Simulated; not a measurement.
**CH3BrSSn: single points with varied inputs**

Aim: run CH3BrSSn under a spread of inputs, and see what each costs and gives.

The runs use an electronic-structure code, Gaussian basis; the settings change from run to run.

**1. The molecule**

An earlier PBE0-D4 in a triple-zeta def2 set relaxation fixed the geometry. Sn takes a core potential in def2 sets; no spin-orbit term is included.

SMILES `C[S][Sn][Br]`, 7 atoms, charge 0, spin multiplicity 1.

Atoms are counted from 1 here; the program's logs count them from 0.

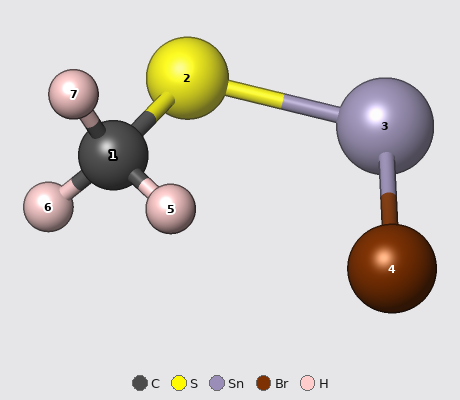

The structure; carbon dark grey, sulfur yellow, tin purple, bromine brown, hydrogen pink; atoms are numbered from 1 in the order of the file.

**2. wPBEh/def2-mTZVPP**

in.yaml

```yaml
crystal:
  periodic: [false, false, false]
  atoms:
    - {symbol: C, position_ang: [0.313635, 0.939400, -0.043718]}
    - {symbol: S, position_ang: [0.165716, -0.137039, -1.492203]}
    - {symbol: Sn, position_ang: [-0.611636, -2.330351, -0.865610]}
    - {symbol: Br, position_ang: [-0.848406, -2.031953, 1.646558]}
    - {symbol: H, position_ang: [0.049885, 0.410076, 0.870992]}
    - {symbol: H, position_ang: [-0.351219, 1.791877, -0.179594]}
    - {symbol: H, position_ang: [1.343427, 1.290091, 0.017877]}
basis:
  gaussian: {orbitals: def2-mTZVPP}
hamiltonian: {xc: {name: wPBEh}}
```

The run is started by

```console
$ dft run in.yaml --threads 4 --pin off --events-out ev --progress --plain --max-ram 10444MiB
```

The log of the run:

```text
Functional definition: wPBEh
  name "wPBEh"
  cite "Heyd, Scuseria & Ernzerhof, J. Chem. Phys. 118, 8207 (2003) doi:10.1063/1.1564060"
  cite "Krukau, Vydrov, Izmaylov & Scuseria, J. Chem. Phys. 125, 224106 (2006) doi:10.1063/1.2404663"
  cite "Heyd & Scuseria, J. Chem. Phys. 120, 7274 (2004) doi:10.1063/1.1668634"
  cite "Ernzerhof & Perdew, J. Chem. Phys. 109, 3313 (1998) doi:10.1063/1.476928"
  cite "Perdew, Burke & Ernzerhof, Phys. Rev. Lett. 77, 3865 (1996) doi:10.1103/PhysRevLett.77.3865"
  parent pbe
  parameter a = 0.25
  parameter omega = 0.11/bohr
  exchange = wpbe_x - a*pbe_x_sr(omega) + a*exact_x_sr(omega)
  correlation = pbe_c
1313 factors; integrals over basis functions are off by at most 1.1e-3 eV
88 factors; integrals over basis functions are off by at most 3.4e-7 eV
mean field evaluation 1: about -87784.8558 eV, gradient 4.1e1 eV
mean field evaluation 2: about -87771.9641 eV, gradient 7.2e1 eV
mean field evaluation 4: about -87789.1481 eV, gradient 4.8e0 eV
mean field evaluation 8: about -87789.2985 eV, gradient 4.3e-1 eV
mean field evaluation 16: about -87789.2989 eV, gradient 8.1e-5 eV
mean field -87789.29891788 eV, -3226.1972295081 hartree, gradient 8.1e-5 eV, S^2 0.000000; 0 other end points of the search recorded, 0 dependent functions left out
reference -87789.29895587 eV, -3226.1972309041 hartree; 41, 41 occupied and 92, 92 virtual orbitals, 1313 factors
Total energy: -87789.29895587 eV, -3226.1972309041 hartree
```

It took 1.8 s on 4 threads of Intel Xeon Platinum 8488C, shared host.

**3. HSE06/ANO-RCC-VTZP**

Set apart from the defaults: atoms shaken by 0.03 Å, D3(BJ) with three-body dispersion, the search for lower states set to light.

in.yaml

```yaml
crystal:
  periodic: [false, false, false]
  atoms:
    - {symbol: C, position_ang: [0.317007, 0.951839, -0.105746]}
    - {symbol: S, position_ang: [0.236389, -0.187589, -1.474436]}
    - {symbol: Sn, position_ang: [-0.606436, -2.331833, -0.772733]}
    - {symbol: Br, position_ang: [-0.851139, -2.021200, 1.614480]}
    - {symbol: H, position_ang: [0.005476, 0.433696, 0.890098]}
    - {symbol: H, position_ang: [-0.367646, 1.755608, -0.176106]}
    - {symbol: H, position_ang: [1.304053, 1.344376, 0.019006]}
basis:
  gaussian: {orbitals: ANO-RCC-VTZP}
hamiltonian: {xc: {name: HSE06}, dispersion: d3bjatm}
scf: {lower_state_search: light}
output: {forces: true}
```

Launched as before.

The log of the run:

```text
Functional definition: HSE06
  name "HSE06"
  cite "Heyd, Scuseria & Ernzerhof, J. Chem. Phys. 118, 8207 (2003) doi:10.1063/1.1564060"
  cite "Krukau, Vydrov, Izmaylov & Scuseria, J. Chem. Phys. 125, 224106 (2006) doi:10.1063/1.2404663"
  cite "Heyd & Scuseria, J. Chem. Phys. 120, 7274 (2004) doi:10.1063/1.1668634"
  cite "Ernzerhof & Perdew, J. Chem. Phys. 109, 3313 (1998) doi:10.1063/1.476928"
  cite "Perdew, Burke & Ernzerhof, Phys. Rev. Lett. 77, 3865 (1996) doi:10.1103/PhysRevLett.77.3865"
  parent pbe
  parameter a = 0.25
  parameter omega = 0.11/bohr
  # The whole range is PBE's own exchange, as in plane waves. The composition of these papers is wPBEh.
  exchange = pbe_x - a*pbe_x_sr(omega) + a*exact_x_sr(omega)
  correlation = pbe_c
1490 factors; integrals over basis functions are off by at most 1.3e-3 eV
97 factors; integrals over basis functions are off by at most 1.9e-5 eV
mean field evaluation 1: about -250919.0919 eV, gradient 4.8e1 eV
mean field evaluation 2: about -250902.3607 eV, gradient 8.3e1 eV
mean field evaluation 4: about -250924.7540 eV, gradient 6.5e0 eV
mean field evaluation 8: about -250924.8983 eV, gradient 6.6e-1 eV
mean field evaluation 16: about -250924.8996 eV, gradient 2.6e-4 eV
mean field -250924.89957006 eV, -9221.3199761942 hartree, gradient 4.2e-5 eV, S^2 0.000000; 0 other end points of the search recorded, 0 dependent functions left out
the calculation of the forces begins
reference -250924.89963987 eV, -9221.3199787595 hartree; 55, 55 occupied and 162, 162 virtual orbitals, 1490 factors
Total energy: -250925.09085339 eV, -9221.3270057267 hartree
Relativity: scalar
Atom 0 at     0.317007     0.951839    -0.105746 Å, force    -0.596159    -1.580540     2.650028 eV/Å
Atom 1 at     0.236389    -0.187589    -1.474436 Å, force    -0.009590     0.085306    -0.400108 eV/Å
Atom 2 at    -0.606436    -2.331833    -0.772733 Å, force     0.093875    -0.404204    -1.359088 eV/Å
Atom 3 at    -0.851139    -2.021200     1.614480 Å, force    -0.148496     0.227197     1.377365 eV/Å
Atom 4 at     0.005476     0.433696     0.890098 Å, force     0.729380     0.680005    -1.634675 eV/Å
Atom 5 at    -0.367646     1.755608    -0.176106 Å, force    -0.751922     0.860557    -0.596545 eV/Å
Atom 6 at     1.304053     1.344376     0.019006 Å, force     0.682912     0.131679    -0.036977 eV/Å
Dipole moment:    -0.018809    -0.010618    -0.067335 e Å
```

Wall time 22 s (4 threads of Intel Xeon Platinum 8488C, shared host); peak memory 0.94 GiB.

Largest force 3.143 eV/Å, dipole 0.34 D.

**4. RPBE/def2-mTZVP**

Options: charge +1, multiplicity 2, D3(BJ) dispersion, the search for lower states set to full.

in.yaml

```yaml
crystal:
  periodic: [false, false, false]
  atoms:
    - {symbol: C, position_ang: [0.313635, 0.939400, -0.043718]}
    - {symbol: S, position_ang: [0.165716, -0.137039, -1.492203]}
    - {symbol: Sn, position_ang: [-0.611636, -2.330351, -0.865610]}
    - {symbol: Br, position_ang: [-0.848406, -2.031953, 1.646558]}
    - {symbol: H, position_ang: [0.049885, 0.410076, 0.870992]}
    - {symbol: H, position_ang: [-0.351219, 1.791877, -0.179594]}
    - {symbol: H, position_ang: [1.343427, 1.290091, 0.017877]}
basis:
  gaussian: {orbitals: def2-mTZVP}
total_charge: 1
magnetization: {spin_polarized: true, initial_magnetization: 1}
hamiltonian: {xc: {name: RPBE}, dispersion: d3bj}
scf: {lower_state_search: full}
output: {forces: true}
```

Launched as before.

The log of the run:

```text
Functional definition: RPBE
  name "RPBE"
  cite "Hammer, Hansen & Nørskov, Phys. Rev. B 59, 7413 (1999) doi:10.1103/PhysRevB.59.7413"
  cite "Perdew, Burke & Ernzerhof, Phys. Rev. Lett. 77, 3865 (1996) doi:10.1103/PhysRevLett.77.3865"
  parameter kappa = 0.804
  parameter beta = 0.06672455060314922
  exchange = rpbe_x(kappa = kappa, mu = beta*pi^2/3)
  correlation = pbe_c(beta = beta)
1285 factors; their error is unknown
mean field evaluation 1: about -87773.6891 eV, gradient 5.4e1 eV
mean field evaluation 2: about -87578.3792 eV, gradient 1.4e2 eV
mean field evaluation 4: about -87775.5456 eV, gradient 4.3e1 eV
mean field evaluation 8: about -87789.4801 eV, gradient 7.1e0 eV
mean field evaluation 16: about -87789.9818 eV, gradient 2.1e-1 eV
mean field evaluation 32: about -87773.6087 eV, gradient 5.4e1 eV
mean field evaluation 64: about -87789.9113 eV, gradient 2.9e-6 eV
mean field evaluation 96: about -87767.1510 eV, gradient 4.8e1 eV
mean field evaluation 128: about -87789.9780 eV, gradient 1.7e-1 eV
mean field evaluation 160: about -87789.8694 eV, gradient 3.4e0 eV
mean field evaluation 192: about -87789.7797 eV, gradient 4.4e0 eV
mean field -87789.91479943 eV, -3226.2198627374 hartree, gradient 8.6e-7 eV, S^2 0.755144; 10 other end points of the search recorded, 0 dependent functions left out
the calculation of the forces begins
reference -87789.91483993 eV, -3226.2198642259 hartree; 41, 40 occupied and 81, 82 virtual orbitals, 1285 factors
Total energy: -87791.60973599 eV, -3226.2821505072 hartree
Atom 0 at     0.313635     0.939400    -0.043718 Å, force    -0.639716     0.058187     0.229634 eV/Å
Atom 1 at     0.165716    -0.137039    -1.492203 Å, force     0.559693     0.652329    -0.585595 eV/Å
Atom 2 at    -0.611636    -2.330351    -0.865610 Å, force    -0.388326    -0.551058     0.872813 eV/Å
Atom 3 at    -0.848406    -2.031953     1.646558 Å, force     0.008729    -0.289175    -0.437292 eV/Å
Atom 4 at     0.049885     0.410076     0.870992 Å, force     0.126652    -0.059518     0.092110 eV/Å
Atom 5 at    -0.351219     1.791877    -0.179594 Å, force    -0.097940     0.187700    -0.054764 eV/Å
Atom 6 at     1.343427     1.290091     0.017877 Å, force     0.430908     0.001534    -0.116906 eV/Å
Dipole moment:     0.228525     0.328632    -0.487263 e Å
```

It took 13 s on 4 threads of Intel Xeon Platinum 8488C, shared host.

Largest force 1.103 eV/Å, ⟨S²⟩ 0.755.

**5. RPBE/def2-mTZVPP**

Options: relativity set to scalar.

in.yaml, as its differences from that of step 4:

```diff
@@ -11,7 +11,3 @@
 basis:
-  gaussian: {orbitals: def2-mTZVP}
-total_charge: 1
-magnetization: {spin_polarized: true, initial_magnetization: 1}
-hamiltonian: {xc: {name: RPBE}, dispersion: d3bj}
-scf: {lower_state_search: full}
-output: {forces: true}
+  gaussian: {orbitals: def2-mTZVPP}
+hamiltonian: {xc: {name: RPBE}, pseudopotentials: {relativity: scalar}}
```

Launched as before.

The log of the run:

```text
Functional definition: RPBE
  name "RPBE"
  cite "Hammer, Hansen & Nørskov, Phys. Rev. B 59, 7413 (1999) doi:10.1103/PhysRevB.59.7413"
  cite "Perdew, Burke & Ernzerhof, Phys. Rev. Lett. 77, 3865 (1996) doi:10.1103/PhysRevLett.77.3865"
  parameter kappa = 0.804
  parameter beta = 0.06672455060314922
  exchange = rpbe_x(kappa = kappa, mu = beta*pi^2/3)
  correlation = pbe_c(beta = beta)
1349 factors; their error is unknown
mean field evaluation 1: about -88492.1759 eV, gradient 5.0e1 eV
mean field evaluation 2: about -88457.2043 eV, gradient 1.1e2 eV
mean field evaluation 4: about -88498.1999 eV, gradient 1.1e1 eV
mean field evaluation 8: about -88498.4982 eV, gradient 1.3e-1 eV
mean field evaluation 16: about -88498.4525 eV, gradient 1.6e-4 eV
mean field -88498.45248665 eV, -3252.2581424789 hartree, gradient 3.3e-5 eV, S^2 0.000000; 0 other end points of the search recorded, 0 dependent functions left out
reference -88498.45252488 eV, -3252.2581438838 hartree; 41, 41 occupied and 92, 92 virtual orbitals, 1349 factors
Total energy: -88498.45252488 eV, -3252.2581438838 hartree
Relativity: scalar
```

Wall time 1.3 s (4 threads of Intel Xeon Platinum 8488C, shared host).

**6. RPBE/def2-TZVP**

Options: density fitting with def2-universal-jkfit.

in.yaml, as its differences from that of step 5:

```diff
@@ -11,3 +11,4 @@
 basis:
-  gaussian: {orbitals: def2-mTZVPP}
-hamiltonian: {xc: {name: RPBE}, pseudopotentials: {relativity: scalar}}
+  gaussian: {orbitals: def2-TZVP, fitting: {mean_field: def2-universal-jkfit}}
+hamiltonian: {xc: {name: RPBE}}
+output: {forces: true}
```

Same command.

The log of the run:

```text
Functional definition: RPBE
  name "RPBE"
  cite "Hammer, Hansen & Nørskov, Phys. Rev. B 59, 7413 (1999) doi:10.1103/PhysRevB.59.7413"
  cite "Perdew, Burke & Ernzerhof, Phys. Rev. Lett. 77, 3865 (1996) doi:10.1103/PhysRevLett.77.3865"
  parameter kappa = 0.804
  parameter beta = 0.06672455060314922
  exchange = rpbe_x(kappa = kappa, mu = beta*pi^2/3)
  correlation = pbe_c(beta = beta)
741 factors; integrals over basis functions are off by at most 4.3e-1 eV
mean field evaluation 1: about -87791.2265 eV, gradient 5.6e1 eV
mean field evaluation 2: about -87746.0843 eV, gradient 1.2e2 eV
mean field evaluation 4: about -87798.3374 eV, gradient 1.7e1 eV
mean field evaluation 8: about -87799.1783 eV, gradient 1.7e-1 eV
mean field evaluation 16: about -87799.1744 eV, gradient 6.1e-5 eV
mean field -87799.17437660 eV, -3226.5601459222 hartree, gradient 6.1e-5 eV, S^2 0.000000; 0 other end points of the search recorded, 0 dependent functions left out
the calculation of the forces begins
reference -87799.17441667 eV, -3226.5601473946 hartree; 41, 41 occupied and 143, 143 virtual orbitals, 741 factors
Total energy: -87799.17441667 eV, -3226.5601473946 hartree
Atom 0 at     0.313635     0.939400    -0.043718 Å, force     0.023823     0.128322     0.138603 eV/Å
Atom 1 at     0.165716    -0.137039    -1.492203 Å, force     0.126731     0.171983    -0.545629 eV/Å
Atom 2 at    -0.611636    -2.330351    -0.865610 Å, force    -0.127462    -0.524081    -0.291065 eV/Å
Atom 3 at    -0.848406    -2.031953     1.646558 Å, force    -0.075410    -0.041163     0.472722 eV/Å
Atom 4 at     0.049885     0.410076     0.870992 Å, force    -0.050908    -0.085541     0.220440 eV/Å
Atom 5 at    -0.351219     1.791877    -0.179594 Å, force    -0.163753     0.239219    -0.022555 eV/Å
Atom 6 at     1.343427     1.290091     0.017877 Å, force     0.266979     0.111259     0.027484 eV/Å
Dipole moment:     0.030274     0.007838    -0.216818 e Å
```

Wall time 1.7 s (4 threads of Intel Xeon Platinum 8488C, shared host).

Largest force 0.613 eV/Å, dipole 1.05 D.

**7. RPBE/def2-TZVPP**

Set apart from the defaults: atoms shaken by 0.15 Å, density fitting with def2-universal-jkfit, a point charge of 2.00 e beside it, D3(BJ) dispersion, the search for lower states set to off.

in.yaml

```yaml
crystal:
  periodic: [false, false, false]
  atoms:
    - {symbol: C, position_ang: [0.276992, 0.797108, -0.126121]}
    - {symbol: S, position_ang: [0.162161, -0.055067, -1.515138]}
    - {symbol: Sn, position_ang: [-0.690546, -2.372990, -1.016447]}
    - {symbol: Br, position_ang: [-0.576933, -2.283404, 1.811956]}
    - {symbol: H, position_ang: [-0.295072, 0.546173, 1.062198]}
    - {symbol: H, position_ang: [-0.586257, 1.817907, -0.189363]}
    - {symbol: H, position_ang: [1.098694, 1.391461, -0.022538]}
basis:
  gaussian: {orbitals: def2-TZVPP, fitting: {mean_field: def2-universal-jkfit}, point_charges: [{charge: 2.00, position_ang: [4.217, 0.120, -0.766]}]}
hamiltonian: {xc: {name: RPBE}, dispersion: d3bj}
scf: {lower_state_search: off}
output: {forces: true}
```

The command is unchanged.

The log of the run:

```text
Functional definition: RPBE
  name "RPBE"
  cite "Hammer, Hansen & Nørskov, Phys. Rev. B 59, 7413 (1999) doi:10.1103/PhysRevB.59.7413"
  cite "Perdew, Burke & Ernzerhof, Phys. Rev. Lett. 77, 3865 (1996) doi:10.1103/PhysRevLett.77.3865"
  parameter kappa = 0.804
  parameter beta = 0.06672455060314922
  exchange = rpbe_x(kappa = kappa, mu = beta*pi^2/3)
  correlation = pbe_c(beta = beta)
these checks for a lower state are left out or cut short: stability, starts, cluster_reference, orbital_swaps, neighbouring_geometries, increment
741 factors; integrals over basis functions are off by at most 1.3e0 eV
mean field evaluation 1: about -87785.7920 eV, gradient 6.7e1 eV
mean field evaluation 2: about -87695.0037 eV, gradient 1.7e2 eV
mean field evaluation 4: about -87795.4010 eV, gradient 2.7e1 eV
mean field evaluation 8: about -87797.7196 eV, gradient 5.0e-1 eV
mean field evaluation 16: about -87797.7214 eV, gradient 2.6e-4 eV
mean field -87797.72141542 eV, -3226.5067505836 hartree, gradient 6.7e-6 eV, S^2 0.000000; 0 other end points of the search recorded, 0 dependent functions left out
the calculation of the forces begins
reference -87797.72145726 eV, -3226.5067521211 hartree; 41, 41 occupied and 172, 172 virtual orbitals, 741 factors
Total energy: -87799.26504806 eV, -3226.5634780368 hartree
Atom 0 at     0.276992     0.797108    -0.126121 Å, force    -6.378154     3.836011     5.977919 eV/Å
Atom 1 at     0.162161    -0.055067    -1.515138 Å, force     0.325318    -3.066474    -3.303717 eV/Å
Atom 2 at    -0.690546    -2.372990    -1.016447 Å, force    -0.094965     0.069542     1.860125 eV/Å
Atom 3 at    -0.576933    -2.283404     1.811956 Å, force     0.073014     0.127376    -2.071963 eV/Å
Atom 4 at    -0.295072     0.546173     1.062198 Å, force     1.952561    -0.403779    -2.936581 eV/Å
Atom 5 at    -0.586257     1.817907    -0.189363 Å, force     1.854419    -2.071655    -0.225584 eV/Å
Atom 6 at     1.098694     1.391461    -0.022538 Å, force     2.935591     1.520678     0.728680 eV/Å
Dipole moment:    -0.927366    -0.476904    -0.351044 e Å
Checks for a lower state left out: stability, starts, cluster_reference, orbital_swaps, neighbouring_geometries, increment
```

It took 1.3 s on 4 threads of Intel Xeon Platinum 8488C, shared host.

Largest force 9.546 eV/Å, dipole 5.29 D.

**8. B3LYP/x2c-TZVPPall**

in.yaml

```yaml
crystal:
  periodic: [false, false, false]
  atoms:
    - {symbol: C, position_ang: [0.313635, 0.939400, -0.043718]}
    - {symbol: S, position_ang: [0.165716, -0.137039, -1.492203]}
    - {symbol: Sn, position_ang: [-0.611636, -2.330351, -0.865610]}
    - {symbol: Br, position_ang: [-0.848406, -2.031953, 1.646558]}
    - {symbol: H, position_ang: [0.049885, 0.410076, 0.870992]}
    - {symbol: H, position_ang: [-0.351219, 1.791877, -0.179594]}
    - {symbol: H, position_ang: [1.343427, 1.290091, 0.017877]}
basis:
  gaussian: {orbitals: x2c-TZVPPall}
hamiltonian: {xc: {name: B3LYP}}
output: {forces: true}
```

The command is unchanged.

The log of the run:

```text
Functional definition: B3LYP
  name "B3LYP"
  cite "Stephens, Devlin, Chabalowski & Frisch, J. Phys. Chem. 98, 11623 (1994) doi:10.1021/j100096a001"
  cite "Becke, Phys. Rev. A 38, 3098 (1988) doi:10.1103/PhysRevA.38.3098"
  cite "Lee, Yang & Parr, Phys. Rev. B 37, 785 (1988) doi:10.1103/PhysRevB.37.785"
  cite "Vosko, Wilk & Nusair, Can. J. Phys. 58, 1200 (1980) doi:10.1139/p80-159"
  parameter a0 = 0.2
  parameter ax = 0.72
  parameter ac = 0.81
  exchange = (1 - a0 - ax)*slater_x + ax*b88_x + a0*exact_x
  correlation = (1 - ac)*vwn_rpa_c + ac*lyp_c
1716 factors; their error is unknown
mean field evaluation 1: about -250947.0550 eV, gradient 5.0e1 eV
mean field evaluation 2: about -250929.3225 eV, gradient 8.8e1 eV
mean field evaluation 4: about -250953.2689 eV, gradient 7.8e0 eV
mean field evaluation 8: about -250953.4058 eV, gradient 2.1e-1 eV
mean field evaluation 16: about -250953.9597 eV, gradient 3.8e-3 eV
mean field -250953.95972536 eV, -9222.3879172035 hartree, gradient 7.0e-5 eV, S^2 0.000000; 0 other end points of the search recorded, 0 dependent functions left out
the calculation of the forces begins
reference -250953.95997270 eV, -9222.3879262931 hartree; 55, 55 occupied and 168, 168 virtual orbitals, 1716 factors
Total energy: -250953.95997270 eV, -9222.3879262931 hartree
Relativity: scalar
Atom 0 at     0.313635     0.939400    -0.043718 Å, force     0.035496     0.228621     0.284331 eV/Å
Atom 1 at     0.165716    -0.137039    -1.492203 Å, force     0.082132     0.099120    -0.382178 eV/Å
Atom 2 at    -0.611636    -2.330351    -0.865610 Å, force    -0.084555    -0.341081    -0.177483 eV/Å
Atom 3 at    -0.848406    -2.031953     1.646558 Å, force    -0.049655    -0.031882     0.300426 eV/Å
Atom 4 at     0.049885     0.410076     0.870992 Å, force     0.031469     0.080166    -0.064957 eV/Å
Atom 5 at    -0.351219     1.791877    -0.179594 Å, force     0.047653    -0.033511     0.026418 eV/Å
Atom 6 at     1.343427     1.290091     0.017877 Å, force    -0.062541    -0.001433     0.013443 eV/Å
Dipole moment:     0.025093    -0.017513    -0.237951 e Å
```

Wall time 5.5 s (4 threads of Intel Xeon Platinum 8488C, shared host); peak memory 0.9 GiB.

Largest force 0.403 eV/Å, dipole 1.15 D.

(Part 1 of 2 ends here.)
